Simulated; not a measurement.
# C₂H₅AlO: one molecule under many settings, part 2 of 2

Gaussian basis; the settings change from run to run.

**7. SPW92/def2-mTZVP**

in.yaml reads:

```yaml
crystal:
  periodic: [false, false, false]
  atoms:
    - {symbol: C, position_ang: [0.318216, 1.290304, -0.964978]}
    - {symbol: C, position_ang: [0.618442, -0.007279, -0.866258]}
    - {symbol: Al, position_ang: [-0.090658, -1.080788, 0.576364]}
    - {symbol: O, position_ang: [-1.093560, -0.245953, 1.665220]}
    - {symbol: H, position_ang: [0.700101, 1.923609, -1.764149]}
    - {symbol: H, position_ang: [-0.329768, 1.782549, -0.243684]}
    - {symbol: H, position_ang: [1.274971, -0.421310, -1.631961]}
    - {symbol: H, position_ang: [0.196282, -2.625434, 0.792556]}
    - {symbol: H, position_ang: [-1.505525, -0.662099, 2.419789]}
basis:
  gaussian: {orbitals: def2-mTZVP}
hamiltonian: {xc: {name: SPW92}}
output: {forces: true}
```

The run is started by

```
$ dft run in.yaml --threads 2 --pin off --events-out ev --progress --plain --max-ram 4352MiB
```

Log:

```text
Functional definition: SPW92
  name "SPW92"
  cite "Dirac, Proc. Camb. Phil. Soc. 26, 376 (1930) doi:10.1017/S0305004100016108"
  cite "Slater, Phys. Rev. 81, 385 (1951) doi:10.1103/PhysRev.81.385"
  cite "Perdew & Wang, Phys. Rev. B 45, 13244 (1992) doi:10.1103/PhysRevB.45.13244"
  exchange = slater_x
  correlation = pw_c
971 factors; their error is unknown
mean field evaluation 1: about -10720.8012 eV, gradient 9.1e1 eV
mean field evaluation 2: about -10641.2804 eV, gradient 1.9e2 eV
mean field evaluation 4: about -10736.6292 eV, gradient 2.2e1 eV
mean field evaluation 8: about -10737.6322 eV, gradient 1.1e-1 eV
mean field evaluation 16: about -10737.5908 eV, gradient 1.9e-3 eV
mean field -10737.59083334 eV, -394.5991849248 hartree, gradient 7.3e-5 eV, S^2 0.000000; 0 other end points of the search recorded, 0 dependent functions left out
the calculation of the forces begins
reference -10737.59087550 eV, -394.5991864742 hartree; 19, 19 occupied and 80, 80 virtual orbitals, 971 factors
Total energy: -10737.59087550 eV, -394.5991864742 hartree
Atom 0 at     0.318216     1.290304    -0.964978 Å, force     0.055258    -0.322911     0.051257 eV/Å
Atom 1 at     0.618442    -0.007279    -0.866258 Å, force    -0.225198     0.088950     0.283542 eV/Å
Atom 2 at    -0.090658    -1.080788     0.576364 Å, force     0.070954     0.064291    -0.127411 eV/Å
Atom 3 at    -1.093560    -0.245953     1.665220 Å, force     0.351827     0.466087    -0.688897 eV/Å
Atom 4 at     0.700101     1.923609    -1.764149 Å, force     0.124177     0.216964    -0.264581 eV/Å
Atom 5 at    -0.329768     1.782549    -0.243684 Å, force    -0.227574     0.178930     0.252160 eV/Å
Atom 6 at     1.274971    -0.421310    -1.631961 Å, force     0.206309    -0.165814    -0.225245 eV/Å
Atom 7 at     0.196282    -2.625434     0.792556 Å, force     0.020271    -0.152262     0.032980 eV/Å
Atom 8 at    -1.505525    -0.662099     2.419789 Å, force    -0.376025    -0.374236     0.686194 eV/Å
Dipole moment:    -0.008463    -0.061838     0.037138 e Å
```

Wall time 5 s (2 threads of AMD EPYC, shared host).

Largest force 0.903 eV/Å, dipole 0.35 D.

**8. r2SCAN50/6-31G**

Set apart from the defaults: multiplicity 3, the search for lower states set to off.

Edit in.yaml of step 7 so:

```diff
@@ -13,4 +13,6 @@
 basis:
-  gaussian: {orbitals: def2-mTZVP}
-hamiltonian: {xc: {name: SPW92}}
+  gaussian: {orbitals: 6-31G}
+magnetization: {spin_polarized: true, initial_magnetization: 2}
+hamiltonian: {xc: {name: r2SCAN50}}
+scf: {lower_state_search: off}
 output: {forces: true}
```

Same command.

Log:

```text
Functional definition: r2SCAN50
  name "r2SCAN50"
  cite "Bursch, Neugebauer, Ehlert & Grimme, J. Chem. Phys. 156, 134105 (2022) doi:10.1063/5.0086040"
  cite "Furness, Kaplan, Ning, Perdew & Sun, J. Phys. Chem. Lett. 11, 8208 (2020) doi:10.1021/acs.jpclett.0c02405"
  cite "Furness, Kaplan, Ning, Perdew & Sun, J. Phys. Chem. Lett. 11, 9248 (2020) doi:10.1021/acs.jpclett.0c03077"
  parent r2scan
  parameter a = 0.5
  parameter k0 = 0.174
  parameter k1 = 0.065
  parameter a1 = 4.9479
  exchange = (1 - a)*r2scan_x(k0 = k0, k1 = k1, a1 = a1) + a*exact_x
  correlation = r2scan_c
these checks for a lower state are left out or cut short: stability, starts, cluster_reference, orbital_swaps, neighbouring_geometries, increment
628 factors; integrals over basis functions are off by at most 2.6e-4 eV
mean field evaluation 1: about -10780.2318 eV, gradient 3.9e1 eV
mean field evaluation 2: about -10775.1320 eV, gradient 5.2e1 eV
mean field evaluation 4: about -10789.5214 eV, gradient 3.7e0 eV
mean field evaluation 8: about -10789.6120 eV, gradient 1.4e-1 eV
mean field evaluation 16: about -10789.6126 eV, gradient 1.4e-3 eV
mean field -10789.61262540 eV, -396.5109505212 hartree, gradient 4.9e-6 eV, S^2 2.008624; 0 other end points of the search recorded, 0 dependent functions left out
the calculation of the forces begins
reference -10789.61263470 eV, -396.5109508632 hartree; 20, 18 occupied and 30, 32 virtual orbitals, 628 factors
Total energy: -10789.61263470 eV, -396.5109508632 hartree
Atom 0 at     0.318216     1.290304    -0.964978 Å, force    -2.099657     9.733077    -0.957200 eV/Å
Atom 1 at     0.618442    -0.007279    -0.866258 Å, force     1.975082    -9.148516     0.897337 eV/Å
Atom 2 at    -0.090658    -1.080788     0.576364 Å, force     0.913509    -0.503270    -1.094881 eV/Å
Atom 3 at    -1.093560    -0.245953     1.665220 Å, force    -0.454674    -0.154593     0.709445 eV/Å
Atom 4 at     0.700101     1.923609    -1.764149 Å, force    -0.190783    -0.139724     0.328765 eV/Å
Atom 5 at    -0.329768     1.782549    -0.243684 Å, force     0.246917    -0.089424    -0.315214 eV/Å
Atom 6 at     1.274971    -0.421310    -1.631961 Å, force    -0.208002    -0.106969     0.338066 eV/Å
Atom 7 at     0.196282    -2.625434     0.792556 Å, force     0.005647    -0.094936     0.030551 eV/Å
Atom 8 at    -1.505525    -0.662099     2.419789 Å, force    -0.188038     0.504356     0.063130 eV/Å
Dipole moment:     0.079824    -0.126262    -0.062445 e Å
Checks for a lower state left out: stability, starts, cluster_reference, orbital_swaps, neighbouring_geometries, increment
```

It took 8.5 s on 2 threads of AMD EPYC, shared host.

Largest force 10.003 eV/Å, dipole 0.78 D, ⟨S²⟩ 2.009.

**9. PBE/aug-cc-pVDZ**

This run has unrestricted orbitals, coordinates scaled by 1.25, D3(BJ) dispersion.

in.yaml reads:

```yaml
crystal:
  periodic: [false, false, false]
  atoms:
    - {symbol: C, position_ang: [0.397770, 1.612880, -1.206222]}
    - {symbol: C, position_ang: [0.773053, -0.009099, -1.082822]}
    - {symbol: Al, position_ang: [-0.113322, -1.350985, 0.720455]}
    - {symbol: O, position_ang: [-1.366950, -0.307442, 2.081525]}
    - {symbol: H, position_ang: [0.875126, 2.404511, -2.205187]}
    - {symbol: H, position_ang: [-0.412210, 2.228187, -0.304605]}
    - {symbol: H, position_ang: [1.593714, -0.526637, -2.039951]}
    - {symbol: H, position_ang: [0.245352, -3.281792, 0.990695]}
    - {symbol: H, position_ang: [-1.881907, -0.827624, 3.024737]}
basis:
  gaussian: {orbitals: aug-cc-pVDZ}
magnetization: {spin_polarized: true, initial_magnetization: 0}
hamiltonian: {xc: {name: PBE}, dispersion: d3bj}
```

Launched as before.

Log:

```text
Functional definition: PBE
  name "PBE"
  cite "Perdew, Burke & Ernzerhof, Phys. Rev. Lett. 77, 3865 (1996) doi:10.1103/PhysRevLett.77.3865"
  parent pbe
  parameter kappa = 0.804
  parameter beta = 0.06672455060314922
  exchange = pbe_x(kappa = kappa, mu = beta*pi^2/3)
  correlation = pbe_c(beta = beta)
1277 factors; their error is unknown
mean field evaluation 1: about -10768.7907 eV, gradient 5.7e1 eV
mean field evaluation 2: about -10571.5629 eV, gradient 1.5e2 eV
mean field evaluation 4: about -10774.9126 eV, gradient 4.2e1 eV
mean field evaluation 8: about -10784.6248 eV, gradient 1.5e0 eV
mean field evaluation 16: about -10784.5903 eV, gradient 1.8e-3 eV
mean field -10784.59026049 eV, -396.3263820150 hartree, gradient 5.4e-6 eV, S^2 0.000000; 1 other end points of the search recorded, 0 dependent functions left out
reference -10784.59033744 eV, -396.3263848430 hartree; 19, 19 occupied and 122, 122 virtual orbitals, 1277 factors
Total energy: -10784.74124559 eV, -396.3319306152 hartree
```

It took 18 s on 2 threads of AMD EPYC, shared host.

⟨S²⟩ 0.000.

**10. B3LYP/6-31++G****

This run has a grid of angular degree 23.

in.yaml reads:

```yaml
crystal:
  periodic: [false, false, false]
  atoms:
    - {symbol: C, position_ang: [0.318216, 1.290304, -0.964978]}
    - {symbol: C, position_ang: [0.618442, -0.007279, -0.866258]}
    - {symbol: Al, position_ang: [-0.090658, -1.080788, 0.576364]}
    - {symbol: O, position_ang: [-1.093560, -0.245953, 1.665220]}
    - {symbol: H, position_ang: [0.700101, 1.923609, -1.764149]}
    - {symbol: H, position_ang: [-0.329768, 1.782549, -0.243684]}
    - {symbol: H, position_ang: [1.274971, -0.421310, -1.631961]}
    - {symbol: H, position_ang: [0.196282, -2.625434, 0.792556]}
    - {symbol: H, position_ang: [-1.505525, -0.662099, 2.419789]}
basis:
  gaussian: {orbitals: "6-31++G**", final_grid: {core_spheres: 8, valence_spheres: 7, degree: 23}}
hamiltonian: {xc: {name: B3LYP}}
output: {forces: true}
```

Same command.

Log:

```text
Functional definition: B3LYP
  name "B3LYP"
  cite "Stephens, Devlin, Chabalowski & Frisch, J. Phys. Chem. 98, 11623 (1994) doi:10.1021/j100096a001"
  cite "Becke, Phys. Rev. A 38, 3098 (1988) doi:10.1103/PhysRevA.38.3098"
  cite "Lee, Yang & Parr, Phys. Rev. B 37, 785 (1988) doi:10.1103/PhysRevB.37.785"
  cite "Vosko, Wilk & Nusair, Can. J. Phys. 58, 1200 (1980) doi:10.1139/p80-159"
  parameter a0 = 0.2
  parameter ax = 0.72
  parameter ac = 0.81
  exchange = (1 - a0 - ax)*slater_x + ax*b88_x + a0*exact_x
  correlation = (1 - ac)*vwn_rpa_c + ac*lyp_c
971 factors; integrals over basis functions are off by at most 1.2e-3 eV
mean field evaluation 1: about -10786.6948 eV, gradient 8.1e1 eV
mean field evaluation 2: about -10752.0742 eV, gradient 1.5e2 eV
mean field evaluation 4: about -10800.3950 eV, gradient 1.1e1 eV
mean field evaluation 8: about -10800.7696 eV, gradient 1.3e0 eV
mean field evaluation 16: about -10800.7740 eV, gradient 2.9e-5 eV
mean field -10800.77395921 eV, -396.9211219734 hartree, gradient 2.9e-5 eV, S^2 0.000000; 0 other end points of the search recorded, 0 dependent functions left out
the calculation of the forces begins
reference -10800.77429902 eV, -396.9211344613 hartree; 19, 19 occupied and 91, 91 virtual orbitals, 971 factors
Total energy: -10800.77429902 eV, -396.9211344613 hartree
Atom 0 at     0.318216     1.290304    -0.964978 Å, force    -0.117813     0.551798    -0.057096 eV/Å
Atom 1 at     0.618442    -0.007279    -0.866258 Å, force     0.130541    -0.498712     0.015732 eV/Å
Atom 2 at    -0.090658    -1.080788     0.576364 Å, force     0.385639    -0.440868    -0.370817 eV/Å
Atom 3 at    -1.093560    -0.245953     1.665220 Å, force    -0.247202     0.367994     0.203039 eV/Å
Atom 4 at     0.700101     1.923609    -1.764149 Å, force     0.019146     0.066933    -0.054562 eV/Å
Atom 5 at    -0.329768     1.782549    -0.243684 Å, force    -0.033060     0.056748     0.025326 eV/Å
Atom 6 at     1.274971    -0.421310    -1.631961 Å, force     0.051730    -0.040894    -0.056027 eV/Å
Atom 7 at     0.196282    -2.625434     0.792556 Å, force    -0.008882     0.008312     0.009589 eV/Å
Atom 8 at    -1.505525    -0.662099     2.419789 Å, force    -0.180099    -0.071310     0.284815 eV/Å
Dipole moment:     0.000975    -0.115919     0.045615 e Å
```

It took 7.5 s on 2 threads of AMD EPYC, shared host.

Largest force 0.693 eV/Å, dipole 0.60 D.

**11. The runs in one table**

```csv
level,charge,multiplicity,geometry,functions,energy (eV),time
LC-wPBE/def2-TZVPP,0,1,scaled,205,-10795.381,14 s
PBE0-DH/pcseg-2,0,1,shaken,194,-10793.306,56 s
BLYP/ANO-RCC-VTZP,0,1,relaxed,194,-10815.542,41 s
B3LYP/aug-pcseg-2,0,1,"shaken, point charge",303,-10803.339,2 min
PBE/def2-SVPD,-1,2,relaxed,127,-10785.937,21 s
SPW92/def2-mTZVP,0,1,relaxed,99,-10737.591,5 s
r2SCAN50/6-31G,0,3,relaxed,50,-10789.613,8.5 s
PBE/aug-cc-pVDZ,0,1,scaled,141,-10784.741,18 s
B3LYP/6-31++G**,0,1,relaxed,110,-10800.774,7.5 s
```

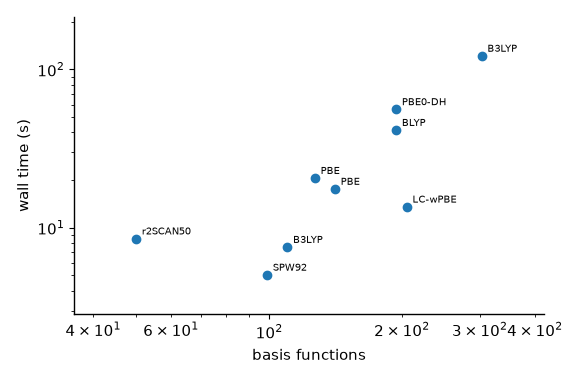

Wall time against the number of basis functions (shared host).

**12. What came out**

What follows sums up all 2 parts.

```
                                         quantity                     value
                                             runs                         9
                                         quickest     SPW92/def2-mTZVP, 5 s
                                          slowest  B3LYP/aug-pcseg-2, 2 min
spread of total energies, same state and geometry                   78.0 eV
                  dipole, same state and geometry            0.35 to 0.60 D
```

**Reading.** B3LYP/aug-pcseg-2 took 24 times as long as SPW92/def2-mTZVP. The jobs differ in tasks and options as well as level. The totals spread over 78 eV; they can't be compared across methods or bases. Some of these runs are scalar-relativistic and others not, which shifts the totals of all-electron atoms past neon by eV; core potentials, where a basis has them, take the core out of the total altogether. At the PBE0-D4/def2-TZVP geometry and in the same state, runs without warnings or point charges leave forces up to 0.90 eV/Å (SPW92/def2-mTZVP), against 5.5 eV/Å where the atoms were moved. At that geometry and state the dipole changes by 72 % between the lowest and highest value.
